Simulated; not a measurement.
**In2O3 (R-3c):La_In, thermodynamic levels from a 80-atom cell**

Wanted: the transition levels of a substitutional impurity in In2O3 (R-3c), from a cell of 80 host atoms with 1 In taken out and 1 La put in.

Calculated with an electronic-structure code; place-levels on r2SCAN runs: charge-transition levels and formation energies with image-charge correction and potential alignment at the atomic sites; PAW set soft_1.

**Measured values to reproduce.**

“Fabrication and performance enhancement of an In2O3/BiVO4 heterojunction for N-butanol gas sensing applications” (2024, pmc:11650617) reports for In2O3, rhombohedral (corundum-type), from the matched diffraction card and hexagonal indexing, by UV-visible absorption, Tauc-type extrapolation (hydrothermally grown microspheres, annealed at 400 C): band gap (optical gap from linear extrapolation of the absorption edge) 3.08 eV [Tauc-type extrapolation of powder absorption edge; transition type (direct or indirect) …].

## 1. Starting point

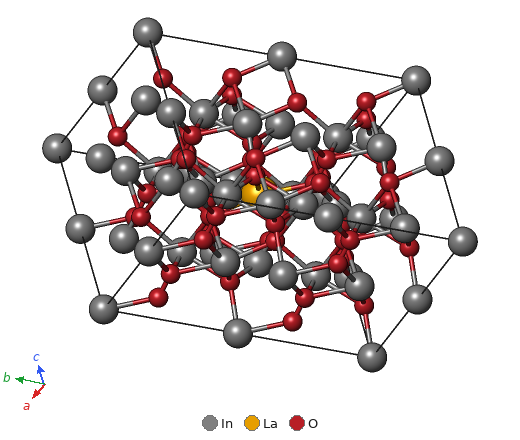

The cell as given, from a free direction (indium grey, lanthanum orange, oxygen red). Bonds to atoms that aren't drawn are left out. Some periodic images of atoms are drawn too.

The cell holds 80 atoms: 31 In, 1 La and 48 O. Its edges and angles: a = 11.607 Å, b = 11.607 Å, c = 11.607 Å, α = 56.7°, β = 56.7°, γ = 56.7°. It derives from In2O3 (space group R-3c). Nearest the centre at fractional (0.429, 0.429, 0.429): La2 at 0.00 Å, O50 at 2.13 Å, O28 at 2.13 Å, O19 at 2.13 Å, O27 at 2.26 Å, O16 at 2.26 Å, O45 at 2.26 Å, In1 at 3.12 Å.

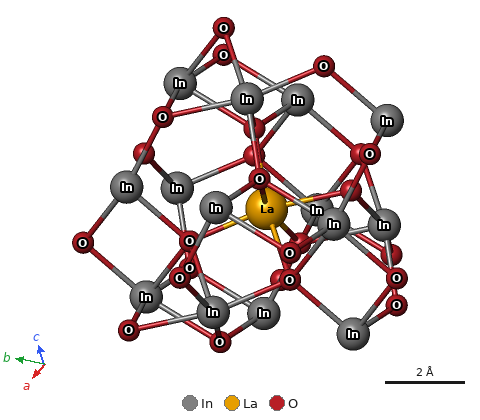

The atoms within 5 Å of the centre.

Known beforehand: the electronic dielectric constant, (5.22, 5.22, 4.98), and the static one, (12.14, 12.14, 15.15), computed on the host (DFPT, PBEsol, on the r2SCAN cell), and a cell off the functional's own equilibrium shifts the ionic part.

The cell's shortest repeat is 11.0 Å.

## 2. What was run first

A transition level is the Fermi level at which two charge states cost the same, so each charge needs its own total energy, at its own relaxed structure.

Random displacements of about 0.05 Å break the site symmetry at the start, so that the relaxation can reach a distorted minimum if there is one. Forces are taken at one point at (¼, ¼, ¼). The cell holds 1 electron more than the neutral one, with a uniform background that keeps it neutral on the whole. The electron count is odd, so at least one spin is unpaired; this run locks the moment at 1 μB.

The sampling was tested on the host first: at the k-points planned (1x1x1 shifted 0.25 0.25 0.25) its energy lies 0.006 eV an atom from the dense-mesh value, under the bound of 0.02 eV set for this test; that bounds the host's error, not the defect's.

One state's input; the others differ in charge, spin, start and seed, and in occupations where the table says so.

Input file qm1_M1.relax/input.yaml:

```yaml
crystal:
  lattice:
    - [5.50869548, 3.18044685, 9.70899349]
    - [-5.50869548, 3.18044685, 9.70899349]
    - [0.0, -6.36089361, 9.70899352]
  atoms:
    - { symbol: In, position: [0.32146711, 0.32146711, 0.32146711] }
    - { symbol: La, position: [0.42853289, 0.42853289, 0.42853289] }
[... 8 atom lines left out ...]
    - { symbol: In, position: [0.32146711, 0.32146711, 0.82146711] }
[... 4 atom lines left out ...]
    - { symbol: O, position: [0.375, 0.22670556, 0.52329444] }
[... 1 atom line left out ...]
    - { symbol: O, position: [0.47670556, 0.125, 0.77329444] }
    - { symbol: O, position: [0.27329444, 0.47670556, 0.625] }
[... 1 atom line left out ...]
    - { symbol: In, position: [0.32146711, 0.82146711, 0.32146711] }
[... 5 atom lines left out ...]
    - { symbol: O, position: [0.22670556, 0.52329444, 0.375] }
    - { symbol: O, position: [0.47670556, 0.625, 0.27329444] }
[... 1 atom line left out ...]
    - { symbol: O, position: [0.125, 0.77329444, 0.47670556] }
[... 3 atom lines left out ...]
    - { symbol: In, position: [0.07146711, 0.57146711, 0.57146711] }
[... 1 atom line left out ...]
    - { symbol: O, position: [0.375, 0.72670556, 0.52329444] }
[... 4 atom lines left out ...]
    - { symbol: In, position: [0.82146711, 0.32146711, 0.32146711] }
[... 3 atom lines left out ...]
    - { symbol: O, position: [0.52329444, 0.375, 0.22670556] }
[... 3 atom lines left out ...]
    - { symbol: O, position: [0.77329444, 0.47670556, 0.125] }
    - { symbol: O, position: [0.625, 0.27329444, 0.47670556] }
[... 3 atom lines left out ...]
    - { symbol: In, position: [0.57146711, 0.07146711, 0.57146711] }
    - { symbol: O, position: [0.52329444, 0.375, 0.72670556] }
[... 8 atom lines left out ...]
    - { symbol: In, position: [0.57146711, 0.57146711, 0.07146711] }
[... 2 atom lines left out ...]
    - { symbol: O, position: [0.72670556, 0.52329444, 0.375] }
[... 12 atom lines left out ...]
    - { symbol: O, position: [0.625, 0.77329444, 0.97670556] }
  host:
    repeats: [2, 2, 2]
    atoms:
      - { symbol: In, position: [0.64293421, 0.64293421, 0.64293421] }
      - { symbol: In, position: [0.85706579, 0.85706579, 0.85706579] }
      # ... 8 more atoms of the perfect host
total_charge: -1
basis:
  ecutwfc: 500
  xc_grid: 2
hamiltonian:
  xc: r2scan
  pseudopotentials: { kind: paw, paw: { folder: soft_1 } }
kpoints:
  mp_grid: { grid: [1, 1, 1], shift: [0.25, 0.25, 0.25] }
magnetization:
  spin_polarized: true
  initial_magnetization: 1
  spin_locking: { lock_magnetization: hard }
scf:
  occupations: { method: fixed }
  max_iter: 80
output:
  forces: true
  charged_corrections:
    epsilon: [5.22, 5.22, 4.98]
    static_epsilon: [12.14, 12.14, 15.15]
    defect_position: [0.428533, 0.428533, 0.428533]
relax:
  f_tol: 0.02
  max_steps: 80
  random_displacement: { amplitude: 0.05, seed: 3750 }
checkpoint:
  write: "../qm1_M1.relax.run"
  compress: false
  write_wavefunctions: true
  write_every: 100000
```

The run is started by

```sh
$ dft run input.yaml --threads 8 --pin off --max-ram 15073MiB --backend cpu --events-out ev --progress --plain --runs-dir out
```

Defect states can disperse in a cell of this size, so the energy is taken again at a 2×2×2 shifted mesh, on the relaxed structure.

The run of this state that the levels use, under r2SCAN:

Input file qm1_M1.point/input.yaml:

```yaml
crystal:
  checkpoint: "../qm1_M1.relax.run"
  host: checkpoint
total_charge: -1
basis:
  ecutwfc: 500
  xc_grid: 2
hamiltonian:
  xc: r2scan
  pseudopotentials: { kind: paw, paw: { folder: soft_1 } }
kpoints:
  mp_grid: { grid: [2, 2, 2], shift: [0.5, 0.5, 0.5] }
magnetization:
  spin_polarized: true
  initial_magnetization: 1
  spin_locking: { lock_magnetization: hard }
scf:
  occupations: { method: fermi_dirac, width: 0.01 }
  max_iter: 80
output:
  forces: true
  eigenvalues: true
  charged_corrections:
    epsilon: [5.22, 5.22, 4.98]
    static_epsilon: [12.14, 12.14, 15.15]
    defect_position: [0.428533, 0.428533, 0.428533]
  eigenstates: { localisation: true }
  populations: true
  efg: {}
  band_densities: [{ bands: [v1, v1] }, { bands: [c1, c1] }]
  write_density: true
  write_potential: true
  volumetric_format: npy
  elf: true
checkpoint:
  read: "../qm1_M1.relax.run"
  write: "../qm1_M1.point.run"
  compress: false
  write_wavefunctions: false
  write_every: 100000
```

Relaxations under r2SCAN at one point at (¼, ¼, ¼); times on 8 threads of Arm Neoverse V1, shared host:

| charge | moment (μB) | occupations | outcome | steps | largest displacement against the far atoms (Å) | time |
| --- | --- | --- | --- | --- | --- | --- |
| −1 | 1 | fixed | converged | 6 | 0.27 | 5.7 min |
| 0 | 0 | fixed | converged | 6 | 0.27 | 2.6 min |
| +1 | 1 | fixed | converged | 8 | 0.31 | 10 min |

Single points under r2SCAN at a 2×2×2 shifted mesh; times on 8 threads of Arm Neoverse V1, shared host:

| charge | moment (μB) | occupations | outcome | time |
| --- | --- | --- | --- | --- |
| −1 | 1 | fermi-dirac | converged | 5.5 min |
| 0 | 0 | fermi-dirac | converged | 2.6 min |
| +1 | 1 | fermi-dirac | converged | 9 min |

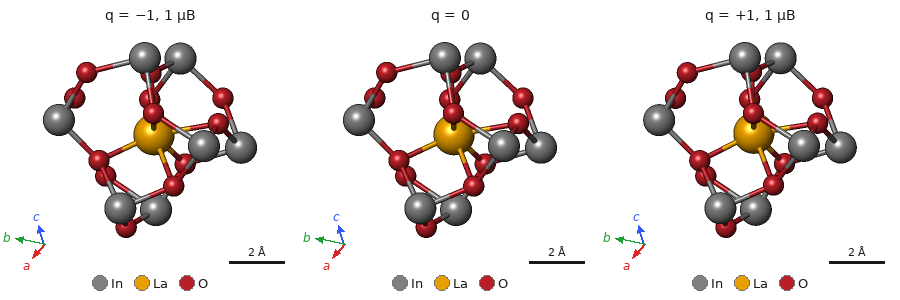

The structures near the centre after relaxation with r2SCAN, by charge.

Distances (Å) from La2 to the nearest atoms after relaxation with r2SCAN:

| charge | moment (μB) | 1. | 2. | 3. | 4. | 5. | 6. |
| --- | --- | --- | --- | --- | --- | --- | --- |
| −1 | 1 | O 2.28 | O 2.28 | O 2.28 | O 2.51 | O 2.51 | O 2.51 |
| 0 | 0 | O 2.28 | O 2.28 | O 2.28 | O 2.51 | O 2.51 | O 2.51 |
| +1 | 1 | O 2.28 | O 2.28 | O 2.28 | O 2.49 | O 2.49 | O 2.51 |

## 3. Levels against the band edges, r2SCAN

A charged cell interacts with its images and the background, and its potential has another zero than the host's. place-levels removes the first by a point-charge model, screened by the static dielectric constant since the ions have relaxed around the charge, and the second by comparing potentials at atoms far from the defect.

The host is a run of the defect-free crystal in the same cutoffs, grids and k-points, so that basis and sampling errors cancel in part in the differences. The host is run in a cell of 10 atoms on a matching mesh. Its band edges are searched through the zone by a band path, so the gap is smaller than, or equal to, that on the mesh. Chemical potentials are energies per atom of In (body-centred tetragonal) and La (dhcp), run with the same functional and cutoff.

Input file levels.point.yaml:

```yaml
host:
  run: host.point.run
states: [qm1_M1.point.run, q0.point.run, qp1_M1.point.run]
geometry_from:
  qm1_M1.point.run: qm1_M1.relax.run
  q0.point.run: q0.relax.run
  qp1_M1.point.run: qp1_M1.relax.run
  host.point.run: host.relax.run
chemical_potentials:
  In:
    energy: -5611.882005
    dataset: <sha256 of the dataset>
  La:
    energy: -6264.872275
    dataset: "<sha256 of the dataset>"
epsilon: [5.22, 5.22, 4.98]
static_epsilon: [12.14, 12.14, 15.15]
vertical:
  - { from: qm1_M1.point.run, to: qm1_M1.point_neutral.run }
  - { from: qp1_M1.point.run, to: qp1_M1.point_neutral.run }
```

The run is started by

```sh
$ dft place-levels levels.point.yaml -- --threads 8 --pin off --max-ram 15073MiB
```

Numbers of over 12 decimals in the logs are rounded to 6 here.

Log:

```text
[... repeated set-up lines and file paths are left out, and long positions are rounded to six places ...]
(+1/0) 0.006 eV beneath the valence edge, in the valence band
(0/-1) 1.815 eV above the valence edge (+3.204 eV without the band-filling correction), in the conduction band
formation energy of charge +1: -3.837 eV with the Fermi level at the valence edge
formation energy of charge 0: -3.843 eV with the Fermi level at the valence edge
formation energy of charge -1: -2.027 eV with the Fermi level at the valence edge
vertical -1 to 0: no energy, since no alignment is typed
  the change from vertical[0].from (qm1_M1.point.run) to vertical[0].to (qm1_M1.point_neutral.run): by its potential at epsilon [5.22, 5.22, 4.98] it stands at 0.933 0.934 0.934, with an rms radius of about 6.6 Å (3.8 3.8 3.8 Å across the planes of the cell's [...]
vertical +1 to 0: no energy, since no alignment is typed
  the change from vertical[1].from (qp1_M1.point.run) to vertical[1].to (qp1_M1.point_neutral.run): by its potential at epsilon [5.22, 5.22, 4.98] it stands at 0.454 0.523 0.642, with an rms radius of about 4.3 Å (2.8 2.1 2.5 Å across the planes of the cell's [...]
  edges by r2scan, gap 1.801 eV; the host is sampled to repeats of 22.03 Å
  the defect's cells are sampled to repeats of 22.03 Å, like sampling
  charge +1: -207558.8201 eV with its correction of +0.248 eV, at epsilon [12.14, 12.14, 15.15], aligned at sites: +0.0898 eV, mean over 29 atomic sites at or beyond 5.51 Å from the host's site at [0.4285, 0.4285, 0.4285] by the defect at [0.4285, 0.4285, [...]
  states[2] (qp1_M1.point.run): levels filled in part (TS 0.004 eV): its energy is of no whole electron's
  charge 0: +0.000 eV for its dipole among its images, +0.000 omitted
  charge -1: -207538.6637 eV with its correction of -0.035 eV, at epsilon [12.14, 12.14, 15.15], aligned at sites: +0.1930 eV, mean over 29 atomic sites at or beyond 5.51 Å from the host's site at [0.4285, 0.4285, 0.4285] by the defect at [0.4285, 0.4285, [...]
  of states[2] (qp1_M1.point.run): it parts from the run at its places by a charge that spreads by about 2.8 Å along one vector (1.6 Å or more is wide), by its potential at epsilon [5.22, 5.22, 4.98], taken for that of held ions (one typed too small widens [...]
  of states[1] (q0.point.run): its alignment with the host at atomic sites is doubtful: the mean over the far sites moves by -0.0568 eV from their farther parts to their nearer, more than 0.05 eV. [...]
  of states[0] (qm1_M1.point.run): it parts from the run at its places by a charge that spreads by about 3.8 Å along one vector (1.6 Å or more is wide), by its potential at epsilon [5.22, 5.22, 4.98], taken for that of held ions (one typed too small widens [...]
  of vertical[0].from (qm1_M1.point.run): its moments are held at its close (magnetization.spin_locking), by a field of 0.471 eV a Bohr magneton, and its energy and levels are of the state that this holds: a run that lets them go can end lower; [...]
  vertical[1].from (qp1_M1.point.run): levels filled in part (TS 0.004 eV): its energy is of no whole electron's
  of vertical[1].from (qp1_M1.point.run): its displacements don't fall off away from the defect: farther atoms stand 0.016 Å off the host's places. [...]
  of vertical[1].to (qp1_M1.point_neutral.run): its displacements don't fall off away from the defect: farther atoms stand 0.016 Å off the host's places. [...]
```

It took 0.44 s on 8 threads of Arm Neoverse V1, shared host.

Levels between the charges placed, in eV above the valence top:

|  | gap (eV) | (+1/0) | (0/−1) |
| --- | --- | --- | --- |
| r2SCAN | 1.80 | -0.01 | 1.82 |

Corrections by state:

| charge | moment (μB) | image terms and alignment (eV) | band filling (eV) | ε used | over the lowest of its charge, as the program ranks them, band filling apart (eV) |
| --- | --- | --- | --- | --- | --- |
| +1 | 1.0 | 0.248 | - | principal values (12.14, 12.14, 15.15) | 0.000 |
| 0 | 0.0 | 0.000 | - | - | 0.000 |
| −1 | 1.0 | -0.035 | -1.389 | principal values (12.14, 12.14, 15.15) | 0.000 |

The charged structures listed were also run neutral, and place-levels reads from each pair, by the potential or the spins, how wide the charge is by which they differ; that can be the carrier of either run.

| charge | rms radius (Å) | spread where it is widest against the cell (Å) | wide from (Å) | reading |
| --- | --- | --- | --- | --- |
| +1 | 4.3 | 2.84 | 1.57 | wide |
| −1 | 6.6 | 3.81 | 1.57 | wide |

The neutral runs of these pairs need not share the spin of the lowest neutral state, and very wide values only mean spread over the cell.

From the program's caveats on the states, each cut to its opening words:

- charge +1 (1 μB): it parts from the run at its places by a charge that spreads by about 2.8 Å along one vector (1.6 Å or more is wide), by its potential at epsilon [5.22, 5.22, [...]
- charge +1 (1 μB): its displacements don't fall off away from the defect: farther atoms stand 0.016 Å off the host's places
- charge +1 (1 μB), −1 (1 μB): flagged: stability check not made
- charge 0: its alignment with the host at atomic sites is doubtful: the mean over the far sites moves by -0.0568 eV from their farther parts to their nearer, more than [...]
- charge −1 (1 μB): it parts from the run at its places by a charge that spreads by about 3.8 Å along one vector (1.6 Å or more is wide), by its potential at epsilon [5.22, 5.22, [...]
- charge −1 (1 μB): a band-filling correction moves a carrier to the host's band edge, which changes its energy by -1.389 eV
- charge −1 (1 μB): its alignment with the host at atomic sites is doubtful: the mean over the far sites moves by -0.0731 eV from their farther parts to their nearer, more than [...]
- charge −1 (1 μB): its moments are held at its close (magnetization.spin_locking), by a field of 0.471 eV a Bohr magneton, and its energy and levels are of the state that this [...]

The host's formation energy from the elements is -1.822 eV per atom; it sets how far the chemical potentials can move.

Formation energies (eV), In-rich (Δμ(In) = 0.00 eV, Δμ(O) = -3.04 eV, Δμ(La) = 0.00 eV):

| charge | Fermi level at the valence top | at the conduction bottom |
| --- | --- | --- |
| +1 | -3.84 | -2.04 |
| 0 | -3.84 | -3.84 |
| −1 | -2.03 | -3.83 |

Formation energies (eV), O-rich (Δμ(O) = 0.00 eV, Δμ(In) = -4.56 eV, Δμ(La) = 0.00 eV):

| charge | Fermi level at the valence top | at the conduction bottom |
| --- | --- | --- |
| +1 | -8.39 | -6.59 |
| 0 | -8.40 | -8.40 |
| −1 | -6.58 | -8.38 |

Charge transition levels, in eV, zero at the valence-band top of the host:

|  | conduction bottom | valence top |
| --- | --- | --- |
| La_In | 1.80 | 0.00 |

|  | level | energy (eV) |
| --- | --- | --- |
| La_In | (+1/0) | -0.01 |
| La_In | (0/−1) | 1.82 |

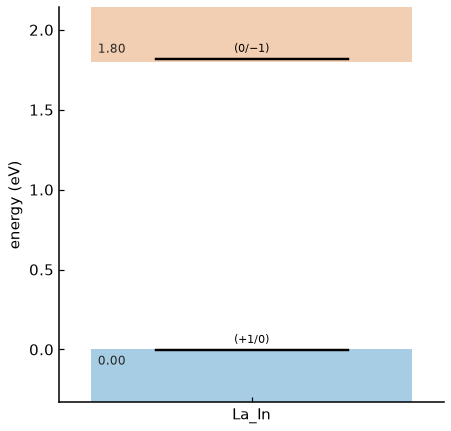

Charge transition levels. Shaded: valence and conduction bands.

## 4. Effect of the sampling

The relaxations' own energies give the levels at their sampling, for comparison.

Input file levels.relax_mesh.yaml:

```yaml
host:
  run: host.relax.run
states: [qm1_M1.relax.run, q0.relax.run, qp1_M1.relax.run]
chemical_potentials:
  In:
    energy: -5611.882005
    dataset: <sha256 of the dataset>
  La:
    energy: -6264.872275
    dataset: "<sha256 of the dataset>"
```

The run is started by

```sh
$ dft place-levels levels.relax_mesh.yaml -- --threads 8 --pin off --max-ram 15073MiB
```

Log:

```text
(+1/0) 0.016 eV above the valence edge, 1.780 eV under the conduction edge
[...]
formation energy of charge +1: -3.900 eV with the Fermi level at the valence edge
formation energy of charge 0: -3.884 eV with the Fermi level at the valence edge
formation energy of charge -1: -2.071 eV with the Fermi level at the valence edge
  edges by r2scan, gap 1.795 eV; the host is sampled to repeats of 11.02 Å
[... the lines on each state left out ...]
```

It took 0.15 s on 8 threads.

Levels between neighbouring charges, in eV above the valence top:

|  | gap (eV) | (+1/0) | (0/−1) |
| --- | --- | --- | --- |
| one point at (¼, ¼, ¼) | 1.80 | 0.02 | 1.81 |
| a 2×2×2 shifted mesh | 1.80 | -0.01 | 1.82 |

Going from one point at (¼, ¼, ¼) to a 2×2×2 shifted mesh moves the levels that carry no band-filling term by up to 0.02 eV and formation energies against the elements by up to 0.06 eV; band-filling terms, which differ between samplings, are in these energies.

## 5. What came out

- gap of the host: 1.80 eV (r2SCAN)
- level (plus 1/0): 0.01 eV below the valence top
- level (0/minus 1): 1.82 eV above the valence top, past the conduction bottom (3.20 eV above the valence top without the band-filling term)
- lowest of the charges placed, just above the valence top (0.02 eV): 0
- lowest of the charges placed, just below the conduction bottom (0.02 eV): 0
- lowest formation energy at mid-gap of the charges run, In-rich: -3.84 eV
- lowest formation energy at mid-gap of the charges run, O-rich: -8.40 eV

What this shows: Of the charges placed (−1, 0 and +1), 0 is the lowest from 0.02 eV above the valence top to 0.02 eV below the conduction bottom, a gap of 1.80 eV. (+1/0) lies 0.01 eV from a band edge, less than the doubt on such levels. States placed: +1 at 1 μB; 0 at 0 μB; −1 at 1 μB. Other spin states or structures, where not listed, weren't placed. The program finds carriers beyond a band edge of the host and adds a band-filling term at charge −1 (-1.39 eV); steps to such a charge show no bound level, and a defect level inside a band would be read the same way. La is taken at its element; compounds, which aren't counted here, bound the chemical potentials and would shift these formation energies. The lowest formation energy (In-rich and O-rich) is negative across the gap, so the defect would form by itself: these chemical potentials lie beyond what competing compounds allow, or the host is unstable against it. Going from one point at (¼, ¼, ¼) to a 2×2×2 shifted mesh moves the levels that carry no band-filling term by up to 0.02 eV and formation energies against the elements by up to 0.06 eV; band-filling terms, which differ between samplings, are in these energies. The program doubts the alignment of potentials for at least one state, a sign that the cell is small. Limits: r2SCAN makes the gap too small and tends to spread out bound carriers; where a gas molecule sets a chemical potential or the host's formation energy, its binding is uncorrected; spin–orbit coupling, which can matter with heavy atoms, is left out.

Calculation against experiment:

```
                                                                                                 quantity  measured           r2SCAN
band gap (least gap of the host; the measured gap is an optical one, which needn't be the least gap) (eV)      3.08  1.80 (-1.28 eV)
```

Measured values from pmc:11650617 (2024).

Verdict: The band gap is off by -1.28 eV. Local and semilocal functionals usually give gaps below the measured ones. An optical gap can lie under the band gap by the exciton's binding. Spin-orbit coupling, left out here, can change the gap with such heavy elements. Zero-point and thermal motion shift the measured gap.

[Logs are printed without paths, hosts, clocks, repeated set-up lines and the standing remarks that a program may print on its own settings, such as how far it seeks lower states.]

[Hosts, paths, dates, database ids (printed as entryN), source tags and the programs' standing remarks are cut or masked in the printed files.]

[Where a table of states has a column of steps, it counts the stored structures, which are thinned; the runs took as many ionic steps or more.]

[A defect's name tells the site on which it was built; relaxed atoms can leave that site.]

[For some hosts the program warned that the k-mesh of the response run may be too coarse for force constants and the static dielectric constant; such warnings are not shown here.]
